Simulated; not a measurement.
**CoH: parallel and opposed starts**

Does CoH prefer parallel or opposed moments?

Method: r²SCAN; plane-wave spin-polarised DFT, collinear, default PAW files, self-consistent single point.

## Step 1: The structure

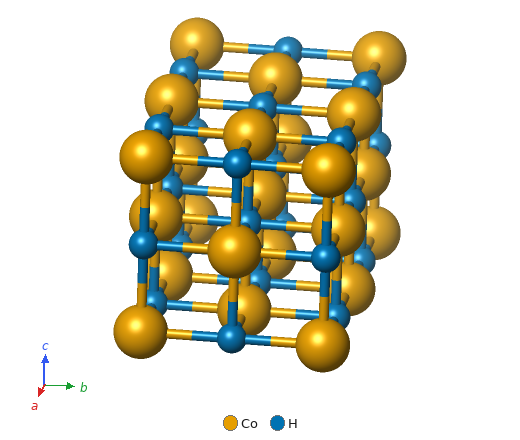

The starting structure, seen slightly off an axis (cobalt orange, hydrogen blue). 2×1×1 cells are drawn. This picture shows the conventional cell, with its axes. Some periodic images of atoms are drawn too.

## Step 2: Start 1: ferro +

A self-consistent run from these starting moments shows which magnetic state they lead to.

All moments start parallel, the simplest order.

Input file input.yaml:

```yaml
crystal:
  lattice:
    - [0.0, 1.84296171, 1.84296171]
    - [1.84296171, 0.0, 1.84296171]
    - [1.84296171, 1.84296171, 0.0]
  atoms:
    - { symbol: Co, position: [0.0, 0.0, 0.0], spin: 2.0 }
    - { symbol: H, position: [0.5, 0.5, 0.5] }
magnetization:
  spin_polarized: true
kpoints:
  mp_grid: { grid: [18, 18, 18] }
hamiltonian:
  xc: r2scan
scf:
  occupations: { method: fermi_dirac, width: 0.1 }
  lower_state_search: "off"
checkpoint:
  write: ground.run
  compress: false
  write_wavefunctions: false
  write_every: 100000
```

Launch:

```sh
$ dft run input.yaml --threads 2 --pin off --max-ram 5120MiB --backend cpu --events-out ev --progress --plain --runs-dir out
```

Numbers of over 12 decimals in the logs are rounded to 6 here.

Output:

```text
Engine: dft, aarch64-unknown-linux-gnu
Pseudopotentials: kind: paw
Pseudopotential: Co, paw, valence charge 17, recommended cutoff 500 eV (meta_gga), Co.paw
Pseudopotential: H, paw, valence charge 1, recommended cutoff 500 eV (meta_gga), H.paw
Functional definition: r2SCAN
  parameter k0 = 0.174
  parameter k1 = 0.065
  parameter a1 = 4.9479
  exchange = r2scan_x(k0 = k0, k1 = k1, a1 = a1)
  correlation = r2scan_c
Crystal: 2 atoms, lattice volume = 12.519 Å³
Basis set: ecut = 500 eV, 331 PW (Γ), exchange–correlation on 80×80×80 points (64 copies of the dense FFT grid, shifted against one another)
Bands: 14, of which v1, the nominal top of the filled ones, is band 9 counted from 1 (8 counted from 0)
Symmetry: 48 space group operations
Space group: Fm-3m (ITA 225), of the structure as read, at distance tolerance 2.3e-5 Å
Magnetic group: BNS 225.116 (UNI 1618), of the structure as read, at distance tolerance 2.3e-5 Å
k-points: 195 of 5832
Non-local potential: Co, projectors of the file, l = 0: 3, l = 1: 2, l = 2: 3, l = 3: 1
Non-local potential: H, projectors of the file, l = 0: 2, l = 1: 1
PAW form: soft (Blöchl's): semilocal exchange-correlation on the pseudo side does not see the compensation charge
PAW frozen core: Co, regenerated for the run's functional (the file was generated under x = pbe(κ = 0.804, μ = 0.219515), c = pbe(β = 0.066725))
PAW one-centre angular grid: Co, 590 points (default); XC on 160 Gauss nodes
PAW one-centre angular grid: H, 302 points (default); XC on 160 Gauss nodes
Initial density: superposition of atomic densities (chi_scale 0.1, normalization cell)
Starting moments: Σ|m| = 2 μB on 1 of 2 sites
Initial wavefunctions: pseudopotential atomic-orbital guess
Functional: x = r2scan, c = r2scan; τ floored in thin density (d = 2e-4 eV/Å³)
iter 1 solved again at ethr=4.02e-4 eV; its pass at ethr=3.10e-3 eV (dr2=7.24e-2 eV) is discarded
SCF iter   1: F=-5147.256484 eV  HF=-5147.036539 eV  |F-HF|=2.20e-1  |Δ(HF+E_count)|=         —  Δρ=2.93e-2 (↑2.72e-2 ↓2.93e-2)  dr2=7.23e-2  dr2_τ=6.00e-2  dr2_m=6.75e-2  M=1.543 μB ∫|m|=1.638 μB  β_m=0.30  ethr=4.02e-4  ⟨swp⟩=1.0  Hψ=37235  notcnv=0
preconditioner: auto → none  [metal: Δε(μ)=0.006 eV  Ē_g=14.528 eV  σ=0.100 eV  W_gap=0.02  n_scr=0 (ndim 8)  ℏωp=33.2 eV  f_vac=0.000  D(μ)=1.07/eV (n_scr^D=14)]
SCF iter   2: F=-5147.278438 eV  HF=-5147.191567 eV  |F-HF|=8.69e-2  |Δ(HF+E_count)|=   1.55e-1  Δρ=2.28e-2 (↑1.89e-2 ↓2.28e-2)  dr2=3.32e-2  dr2_τ=2.92e-3  dr2_m=3.79e-2  M=1.516 μB ∫|m|=1.637 μB  β_m=0.30  ethr=4.02e-4  ⟨swp⟩=2.6  Hψ=10876  notcnv=0  κ⁻¹=1.0e0(r=1)
SCF iter   3: F=-5147.293073 eV  HF=-5147.237575 eV  |F-HF|=5.55e-2  |Δ(HF+E_count)|=   4.60e-2  Δρ=1.50e-2 (↑1.40e-2 ↓1.50e-2)  dr2=7.87e-3  dr2_τ=1.40e-3  dr2_m=2.11e-2  M=1.498 μB ∫|m|=1.642 μB  β_m=0.30  ethr=1.85e-4  ⟨swp⟩=2.0  Hψ=10749  notcnv=0  κ⁻¹=5.6e-1(r=2)
SCF iter   4: F=-5147.302210 eV  HF=-5147.268619 eV  |F-HF|=3.36e-2  |Δ(HF+E_count)|=   3.10e-2  Δρ=1.17e-2 (↑9.98e-3 ↓1.17e-2)  dr2=8.51e-4  dr2_τ=6.63e-4  dr2_m=1.32e-2  M=1.476 μB ∫|m|=1.640 μB  β_m=0.30  ethr=4.37e-5  ⟨swp⟩=2.0  Hψ=12292  notcnv=0  κ⁻¹=7.0e-4(r=3)
SCF iter   5: F=-5147.306289 eV  HF=-5147.286570 eV  |F-HF|=1.97e-2  |Δ(HF+E_count)|=   1.80e-2  Δρ=9.25e-3 (↑7.41e-3 ↓9.25e-3)  dr2=1.09e-3  dr2_τ=3.43e-4  dr2_m=7.52e-3  M=1.465 μB ∫|m|=1.644 μB  β_m=0.30  ethr=4.73e-6  ⟨swp⟩=2.0  Hψ=10899  notcnv=0  κ⁻¹=6.3e-5(r=4)
SCF iter   6: F=-5147.309574 eV  HF=-5147.297137 eV  |F-HF|=1.24e-2  |Δ(HF+E_count)|=   1.06e-2  Δρ=7.50e-3 (↑5.51e-3 ↓7.50e-3)  dr2=8.60e-4  dr2_τ=1.99e-4  dr2_m=4.45e-3  M=1.456 μB ∫|m|=1.647 μB  β_m=0.30  ethr=4.73e-6  ⟨swp⟩=2.2  Hψ=8861  notcnv=0  κ⁻¹=5.1e-5(r=5)
SCF iter   7: F=-5147.312237 eV  HF=-5147.303758 eV  |F-HF|=8.48e-3  |Δ(HF+E_count)|=   6.62e-3  Δρ=6.07e-3 (↑4.14e-3 ↓6.07e-3)  dr2=2.32e-4  dr2_τ=1.10e-4  dr2_m=2.72e-3  M=1.449 μB ∫|m|=1.650 μB  β_m=0.30  ethr=4.73e-6  ⟨swp⟩=2.0  Hψ=9313  notcnv=0  κ⁻¹=1.0e-7(r=6)
SCF iter   8: F=-5147.313393 eV  HF=-5147.307298 eV  |F-HF|=6.09e-3  |Δ(HF+E_count)|=   3.54e-3  Δρ=6.30e-3 (↑3.70e-3 ↓6.30e-3)  dr2=9.27e-4  dr2_τ=8.96e-5  dr2_m=1.56e-3  M=1.443 μB ∫|m|=1.652 μB  β_m=1.20  ethr=1.29e-6  ⟨swp⟩=2.0  Hψ=10654  notcnv=0
Mixer restart at iter 8: flushing history
spin-set hold released at iteration 8 (site moments contracting): the magnetisation degrees of freedom join the quasi-Newton model from the next iteration; the mixer history was flushed
[...]
SCF iter  10: F=-5147.317549 eV  HF=-5147.315013 eV  |F-HF|=2.54e-3  |Δ(HF+E_count)|=   1.27e-3  Δρ=3.36e-3 (↑2.29e-3 ↓3.36e-3)  dr2=5.35e-4  dr2_τ=1.50e-5  dr2_m=3.58e-5  M=1.432 μB ∫|m|=1.667 μB  β_m=1.20  ethr=1.29e-6  ⟨swp⟩=2.7  Hψ=10970  notcnv=0  κ⁻¹=6.3e-2(r=2)
SCF iter  11: F=-5147.319359 eV  HF=-5147.317696 eV  |F-HF|=1.66e-3  |Δ(HF+E_count)|=   2.68e-3  Δρ=2.28e-3 (↑1.74e-3 ↓2.28e-3)  dr2=2.59e-4  dr2_τ=7.13e-6  dr2_m=2.69e-5  M=1.429 μB ∫|m|=1.668 μB  β_m=1.20  ethr=1.29e-6  ⟨swp⟩=2.1  Hψ=10205  notcnv=0  κ⁻¹=8.9e-3(r=3)
SCF iter  12: F=-5147.321325 eV  HF=-5147.321020 eV  |F-HF|=3.04e-4  |Δ(HF+E_count)|=   3.32e-3  Δρ=3.62e-4 (↑2.76e-4 ↓3.62e-4)  dr2=1.19e-5  dr2_τ=2.84e-7  dr2_m=8.59e-7  M=1.425 μB ∫|m|=1.668 μB  β_m=1.20  ethr=1.29e-6  ⟨swp⟩=2.0  Hψ=10822  notcnv=0  κ⁻¹=2.1e-3(r=4)
SCF iter  13: F=-5147.321455 eV  HF=-5147.321302 eV  |F-HF|=1.53e-4  |Δ(HF+E_count)|=   2.82e-4  Δρ=1.80e-4 (↑9.88e-5 ↓1.80e-4)  dr2=3.44e-6  dr2_τ=3.82e-8  dr2_m=3.73e-7  M=1.424 μB ∫|m|=1.667 μB  β_m=1.20  ethr=6.59e-8  ⟨swp⟩=2.1  Hψ=8738  notcnv=0  defer=5  κ⁻¹=8.0e-4(r=5)
SCF iter  14: F=-5147.321516 eV  HF=-5147.321457 eV  |F-HF|=5.92e-5  |Δ(HF+E_count)|=   1.55e-4  Δρ=1.55e-4 (↑6.94e-5 ↓1.55e-4)  dr2=9.72e-7  dr2_τ=4.03e-8  dr2_m=9.01e-7  M=1.423 μB ∫|m|=1.667 μB  β_m=1.20  ethr=1.91e-8  ⟨swp⟩=2.0  Hψ=9121  notcnv=0  defer=5  κ⁻¹=1.5e-4(r=6)
SCF iter  15: F=-5147.321558 eV  HF=-5147.321549 eV  |F-HF|=8.88e-6  |Δ(HF+E_count)|=   9.19e-5  Δρ=4.73e-5 (↑1.35e-5 ↓4.73e-5)  dr2=1.79e-7  dr2_τ=2.22e-9  dr2_m=7.67e-8  M=1.422 μB ∫|m|=1.666 μB  β_m=1.20  ethr=5.40e-9  ⟨swp⟩=2.2  Hψ=9366  notcnv=0  defer=5  κ⁻¹=8.5e-5(r=7)
SCF iter  16: F=-5147.321561 eV  HF=-5147.321557 eV  |F-HF|=3.22e-6  |Δ(HF+E_count)|=   8.27e-6  Δρ=3.13e-5 (↑1.12e-5 ↓3.13e-5)  dr2=6.75e-8  dr2_τ=6.13e-10  dr2_m=4.23e-8  M=1.422 μB ∫|m|=1.666 μB  β_m=1.20  ethr=5.56e-10  ⟨swp⟩=3.0  Hψ=13111  notcnv=0  κ⁻¹=2.1e-6(r=8)
SCF iter  17: F=-5147.321562 eV  HF=-5147.321562 eV  |F-HF|=3.70e-7  |Δ(HF+E_count)|=   4.21e-6  Δρ=1.72e-5 (↑8.96e-6 ↓1.72e-5)  dr2=1.12e-8  dr2_τ=1.40e-10  dr2_m=1.83e-8  M=1.421 μB ∫|m|=1.666 μB  β_m=1.20  ethr=3.75e-10  ⟨swp⟩=3.0  Hψ=13091  notcnv=0  κ⁻¹=4.5e-6(r=8)
SCF iter  18: F=-5147.321562 eV  HF=-5147.321562 eV  |F-HF|=2.71e-8  |Δ(HF+E_count)|=   4.57e-7  Δρ=4.87e-6 (↑4.66e-6 ↓4.87e-6)  dr2=1.69e-10  dr2_τ=2.73e-11  dr2_m=2.37e-9  M=1.421 μB ∫|m|=1.666 μB  β_m=1.20  ethr=6.23e-11  ⟨swp⟩=3.0  Hψ=14050  notcnv=0  κ⁻¹=6.9e-7(r=8)
SCF iter  19: F=-5147.321562 eV  HF=-5147.321562 eV  |F-HF|=1.13e-8  |Δ(HF+E_count)|=   4.75e-8  Δρ=4.09e-6 (↑4.09e-6 ↓3.88e-6)  dr2=3.48e-11  dr2_τ=7.89e-12  dr2_m=1.80e-9  M=1.421 μB ∫|m|=1.665 μB  ethr=1.00e-12  ⟨swp⟩=3.1  Hψ=14287  notcnv=0
SCF 1 converged in 19 iterations: F = -5147.321562 eV  dr2 = 3.48e-11
  greatest PAW one-centre occupation: 1.005 electrons in one spin orbital (limit 2), on the Co atom at site 0 (counted from 0), in its partial waves of l = 1
this state was not tested for a lower state beside it, because the mixer in use, unlike msr1, does not test its closes by its own steps (another_mixer; see scf.mixing.algorithm and scf.lower_state_search)
SCF converged after 19 iterations
Magnetization: 1.4212 μB (9.7106 up, 8.2894 down)
Absolute magnetization: 1.6663 μB (∫|ρ↑−ρ↓|, with the PAW one-centre terms)
Spin contamination: 0.0436 ħ² per cell (⟨S²⟩ above its minimum at these occupations)
Per-site moments (μB) at R_I (Å): [(1.469528, 0.760221705375), (-0.025500, 0.760221705375)]
Free energy (F): -5147.321562 eV
Harris-Foulkes:  -5147.321562 eV  (|F-HF|=1.13e-8)
Internal energy: -5147.291712 eV  (E = F + TS)
E sigma→0 (E₀):  -5147.306637 eV
Entropy (-TS):   -0.029850 eV (-14.925 meV/atom)
Fermi energy:    17.859940 eV
--- Per-component energies (eV) ---
  E_band       = -278.190959
  E_kinetic    = 468.324683
  E_local      = -2960.554506  (includes V_loc(G=0)·N_el)
  E_nonlocal   = 462.970438
  E_hartree    = 1245.754761
  E_xc         = -166.812654
  E_vxc        = -242.948255  (∫ρ·V_xc dr)
  E_paw        = -1527.139901  (= ΣΔE_a)
  E_vpaw       = -512.833007  (= ΣTr[D̂ρ^β])
  E_aug_tail   = -0.000315  (compensation charges beyond the density's cutoff)
  E_vtau       = 15.340546  (kinetic-family band-sum trace: ∫τ·v_τ [+ j·A + Jᵃ·Aᵃ] dr)
  E_ewald      = -2669.539012
  E_core_change = -0.295206  (= ΣΔE_core)
  E_smearing   = -0.029850  (= −TS)
  E_closure    = 0.000000  (closes the sum)
  Σ components = -5147.321562   (vs F -5147.321562, Δ=0.00e0)
```

Wall time 14 s (2 threads of Arm Neoverse N1, shared host); peak memory 0.34 GiB.

The column dr2 measures how far the density is from self-consistency, as an energy; F and HF (Harris–Foulkes) agree once it is small.

Site moment by atom:

| atom | site moment (μB) |
| --- | --- |
| Co1 | 1.47 |
| H2 | -0.03 |

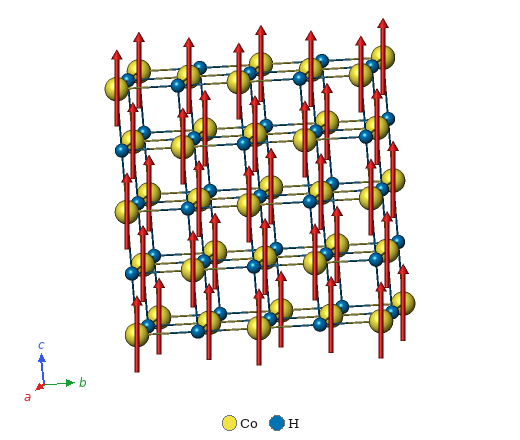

Site moment as arrows, the longest 1.47 μB. Up and down stand for the sign. Arrows give size and sign along the axis of quantisation, drawn up and down the page. 1×2×2 conventional cells are drawn. Some periodic images of atoms are drawn too.

The run ends ferromagnetic, with moments up to 1.47 μB.

## Step 3: Order 2, typed as antiferro q=(0,0,1/2) +−

Wavevectors q are in fractions of the reciprocal vectors of the first cell as typed.

Now an order with opposed moments, at the same cutoff and smearing.

This order needs a doubled cell of 4 atoms.

input.yaml, the sections that differ from step 2:

```yaml
crystal:
  lattice:
    - [0.0, 1.84296171, 1.84296171]
    - [1.84296171, 0.0, 1.84296171]
    - [3.68592342, 3.68592342, 0.0]
  atoms:
    - { symbol: Co, position: [0.0, 0.0, 0.0], spin: 2.0 }
    - { symbol: Co, position: [0.0, 0.0, 0.5], spin: -2.0 }
    - { symbol: H, position: [0.5, 0.5, 0.25] }
    - { symbol: H, position: [0.5, 0.5, 0.75] }
kpoints:
  mp_grid: { grid: [18, 18, 9] }
# magnetization, hamiltonian, scf, checkpoint: as in step 2
```

Output:

```text
[...]
Crystal: 4 atoms, lattice volume = 25.039 Å³
Basis set: ecut = 500 eV, 663 PW (Γ), exchange–correlation on 80×80×160 points (64 copies of the dense FFT grid, shifted against one another)
Bands: 24, of which v1, the nominal top of the filled ones, is band 18 counted from 1 (17 counted from 0)
Symmetry: 12 space group operations
[...]
k-points: 290 of 2916
[...]
Starting moments: Σ|m| = 4 μB on 2 of 4 sites
Starting magnetic order: antiferromagnet; a translation exchanges its spin sublattices: spin-degenerate at every k-point
[...]
SCF iter  42: F=-10294.601939 eV  HF=-10294.601939 eV  |F-HF|=2.34e-8  |Δ(HF+E_count)|=   2.54e-6  Δρ=5.85e-6 (↑5.85e-6 ↓5.85e-6)  dr2=1.74e-9  dr2_τ=1.80e-10  dr2_m=6.40e-9  M=0.000 μB ∫|m|=3.373 μB  ethr=2.78e-10  ⟨swp⟩=3.0  Hψ=18491  notcnv=0
SCF 1 converged in 42 iterations: F = -10294.601939 eV  dr2 = 1.74e-9
[...]
SCF converged after 42 iterations
Magnetization: 0.0000 μB (18.0000 up, 18.0000 down)
Absolute magnetization: 3.3738 μB (∫|ρ↑−ρ↓|, with the PAW one-centre terms)
[...]
Per-site moments (μB) at R_I (Å): [(1.486565, 0.760221705375), (-1.486565, 0.760221705375), (5.6331723061995166e-18, 0.760221705375), (-4.991521489042418e-18, 0.760221705375)]
Free energy (F): -10294.601939 eV
[...]
Internal energy: -10294.592765 eV  (E = F + TS)
E sigma→0 (E₀):  -10294.597352 eV
Entropy (-TS):   -0.009174 eV (-2.294 meV/atom)
Fermi energy:    18.174525 eV
[...]
```

The job ended after 79 s (2 threads; peak memory 0.56 GiB).

Site moment by atom:

| atom | site moment (μB) |
| --- | --- |
| Co1 | 1.49 |
| Co2 | -1.49 |
| H3 | 0.00 |
| H4 | 0.00 |

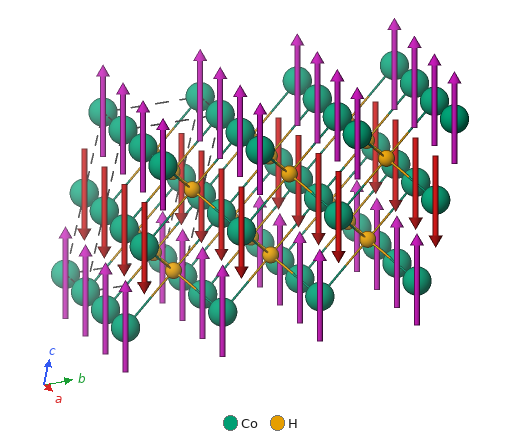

Site moment as arrows, the longest 1.49 μB. Up and down stand for the sign. Arrows give size and sign along the axis of quantisation, drawn up and down the page. The two directions have two colours. Bonds to atoms that aren't drawn are left out. 3×3×1 cells are drawn. Some periodic images of atoms are drawn too.

The run ends antiferromagnetic, with moments up to 1.49 μB, 10.3 meV an atom above the first run in free energy.

## Step 4: Run 3 (antiferro q=(0,1/2,1/2) +−)

A self-consistent run from these starting moments shows which magnetic state they lead to.

This order needs a doubled cell of 4 atoms.

This run holds the same structure in another cell (b 2.606 → 5.213 Å, c 5.213 → 4.514 Å, α 60.0 → 30.0°, β 60.0 → 54.7°).

input.yaml, the sections that differ from step 3:

```yaml
crystal:
  lattice:
    - [0.0, 1.84296171, 1.84296171]
    - [3.68592342, 0.0, 3.68592342]
    - [3.68592342, 1.84296171, 1.84296171]
  atoms:
    - { symbol: Co, position: [0.0, 0.0, 0.0], spin: 2.0 }
    - { symbol: Co, position: [0.0, 0.5, 0.0], spin: -2.0 }
    - { symbol: H, position: [0.5, 0.0, 0.5] }
    - { symbol: H, position: [0.5, 0.5, 0.5] }
kpoints:
  mp_grid: { grid: [18, 9, 18] }
# magnetization, hamiltonian, scf, checkpoint: as in step 3
```

Output:

```text
[...]
Crystal: 4 atoms, lattice volume = 25.039 Å³
Basis set: ecut = 500 eV, 657 PW (Γ), exchange–correlation on 80×160×144 points (64 copies of the dense FFT grid, shifted against one another)
Bands: 24, of which v1, the nominal top of the filled ones, is band 18 counted from 1 (17 counted from 0)
Symmetry: 16 space group operations
[...]
k-points: 275 of 2916
[...]
Absolute magnetization: 1.7714 μB (∫|ρ↑−ρ↓|, with the PAW one-centre terms)
[...]
Per-site moments (μB) at R_I (Å): [(0.795503, 0.760221705375), (-0.795503, 0.760221705375), (0.013093, 0.760221705375), (-0.013093, 0.760221705375)]
Free energy (F): -10294.077238 eV
[...]
Internal energy: -10293.934665 eV  (E = F + TS)
E sigma→0 (E₀):  -10294.005951 eV
Entropy (-TS):   -0.142573 eV (-35.643 meV/atom)
Fermi energy:    17.487547 eV
[...]
[key lines of the parts left out:]
SCF converged after 24 iterations
Magnetization: 0.0000 μB (18.0000 up, 18.0000 down)
```

Elapsed: 60 s, on 2 threads; peak memory 0.6 GiB; 2 min of CPU time.

Site moment by atom:

| atom | site moment (μB) |
| --- | --- |
| Co1 | 0.796 |
| Co2 | -0.796 |
| H3 | 0.013 |
| H4 | -0.013 |

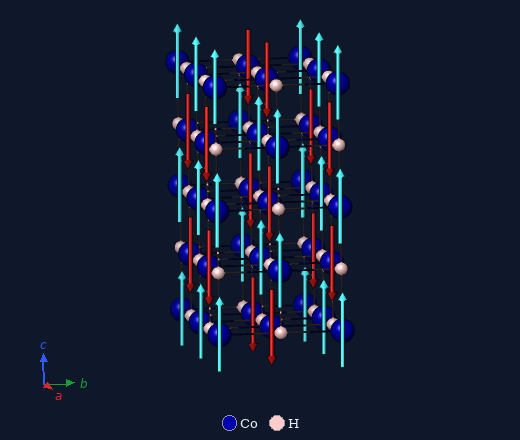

Site moment as arrows, the longest 0.796 μB. Up and down stand for the sign. Arrows give size and sign along the axis of quantisation, drawn up and down the page. The two directions have two colours. 2×1×2 conventional cells are drawn. Some periodic images of atoms are drawn too.

The run ends antiferromagnetic, with moments up to 0.796 μB, 141 meV an atom above the first run in free energy.

## Step 5: Energies of the orders

Lowest of the starts tried; no proof of the ground state. Ranking, by row:

```
               typed order        final state  order kept  energy over the lowest (meV an atom)  energy (meV a magnetic atom)  largest moment (μB)  net moment (μB a cell)  atoms
                   ferro +      ferromagnetic         yes                                     0                             0                 1.47                   1.421      2
  antiferro q=(0,0,1/2) +-  antiferromagnetic         yes                                  10.3                         20.59                1.487                       0      4
antiferro q=(0,1/2,1/2) +-  antiferromagnetic         yes                                 141.5                         282.9                0.796                       0      4
```

## Step 6: Do the couplings give these energies?

Couplings from a run on the lowest state (constrained moments), for some of the shells:

| pair | distance (Å) | mean J (meV) | range within the shell (meV) |
| --- | --- | --- | --- |
| Co–Co | 2.61 | 18.1 | 0 |
| Co–Co | 3.69 | -1.71 | 0 |
| Co–Co | 4.51 | -0.499 | 0 |
| Co–Co | 5.21 | 0.481 | 0 |
| Co–Co | 5.83 | -0.0294 | 0 |
| Co–Co | 6.38 | 0.123 | 0 |
| Co–Co | 6.90 | 0.331 | 0 |
| Co–Co | 7.37 | -0.800 | 0 |

With E = −Σ J e·e over ordered pairs, summed pair by pair out to 10.43 Å, the orders cost (meV a magnetic atom):

```
               typed order  self-consistent  from the couplings
                   ferro +              0.0                 0.0
  antiferro q=(0,0,1/2) +-             20.6               208.7
antiferro q=(0,1/2,1/2) +-            282.9               317.1
```

## Step 7: Outcome

| Quantity | Value |
| --- | --- |
| lowest state found | ferromagnetic (typed ferro +) |
| largest site moment in that state | 1.47 μB |
| net moment a cell in that state | 1.42 μB |
| next state | antiferromagnetic, 20.6 meV a magnetic atom higher |

**Reading.** Of the runs that finished, the ferromagnetic state from the start «ferro +» lies lowest, with moments up to 1.47 μB, 21 meV a magnetic atom below the next, an antiferromagnetic state. The couplings rank the orders as the self-consistent runs do; the largest miss is 188 meV, on an order at 20.6 meV. These are free energies at a smearing of 0.1 eV.

**Limits.** Only free energies at a smearing of 0.1 eV are compared; with states at the Fermi level the differences shift at zero width. Only the starts of this study were tried; further patterns, canted and longer-period orders are not in the ranking. The cell is a computed entry of a database, at its computed volume; whether it is the phase that this substance takes at low temperature was not checked, so the results belong to this structure alone. The program's own search for lower states was off in the run that this rests on.

[Logs and program files are shortened in this print: banners, set-up blocks, solver, clock and traceback lines can be left out without a mark of their own.]

[Logs are printed without paths, hosts, clocks, repeated set-up lines and the standing remarks that a program may print on its own settings, such as how far it seeks lower states.]

[Hosts, paths, dates, database ids (printed as entryN), source tags and the programs' standing remarks are cut or masked in the printed files.]

[Where a cell is said to come from a database of computed structures, the database is the Materials Project.]
